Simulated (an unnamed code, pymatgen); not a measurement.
# Which functional gets the lattice constants of RbAlF₄ right?

RbAlF₄, tetragonal, space group P4/mbm (No. 127), with a = 5.138 Å and c = 6.291 Å, as measured (doi:10.1088/0022-3719/15/2/004). The cell and the atoms were relaxed at zero pressure with five functionals in the unnamed code.

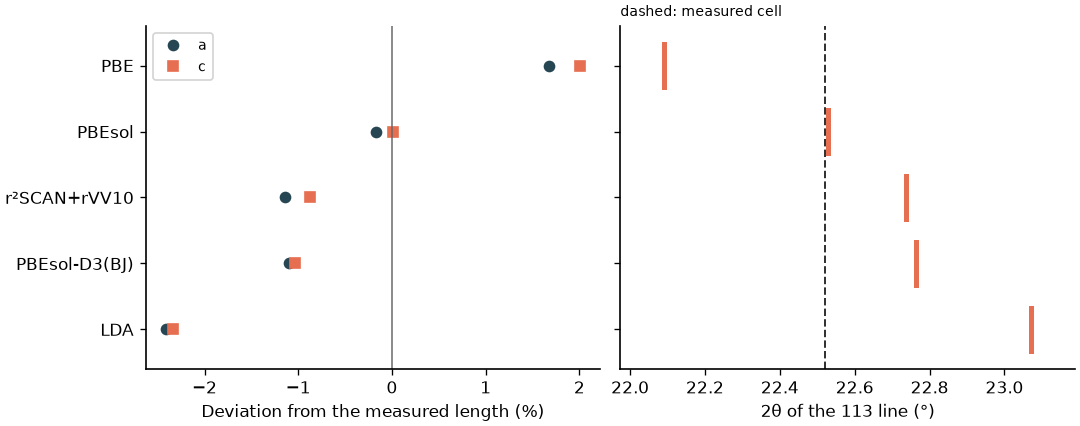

PBEsol comes closest to the measured volume (−0.3 %); LDA gives the smallest cell (−7.0 %) and PBE the largest (+5.5 %). LDA, PBEsol and PBE follow in their usual order: LDA binds most strongly, PBE least. The dispersion correction in PBEsol-D3(BJ) makes the cell's volume 2.9 % smaller than with PBEsol alone. In a powder pattern that matters: with Mo Kα₁ radiation (0.7093 Å) the (113) line stands at 22.52° for the measured cell and between 22.09° and 23.07° for the computed ones. The computed cells leave out thermal expansion and zero-point motion, which usually make a real cell slightly larger; the temperature of the measurement isn't recorded.

| functional | a (Å) | c (Å) | volume (%) |
| --- | --- | --- | --- |
| measured | 5.138 | 6.291 |  |
| LDA | 5.014 | 6.144 | −7.0 |
| PBEsol-D3(BJ) | 5.081 | 6.226 | −3.2 |
| r²SCAN+rVV10 | 5.079 | 6.236 | −3.1 |
| PBEsol | 5.129 | 6.292 | −0.3 |
| PBE | 5.224 | 6.417 | +5.5 |

Run times and hardware (RbAlF4), all on 4 threads of Intel Xeon Platinum 8375C at 2.90GHz (Ice Lake), shared host:

| program | run | level | atoms | k-mesh | cutoff | wall time |
| --- | --- | --- | --- | --- | --- | --- |
| pymatgen | X-ray powder pattern | – | – | – | – | 1.9 s |
| unnamed code | cell relaxation | PBEsol | 12 | 5×5×4 | 420 eV | 18 s |
| unnamed code | cell relaxation | PBEsol-D3(BJ) | 12 | 5×5×4 | 420 eV | 18 s |
| unnamed code | cell relaxation | r2SCAN+rVV10 | 12 | 5×5×4 | 500 eV | 52 s |
| unnamed code | cell relaxation | LDA | 12 | 5×5×4 | 420 eV | 21 s |
| unnamed code | cell relaxation | PBE | 12 | 5×5×4 | 420 eV | 20 s |
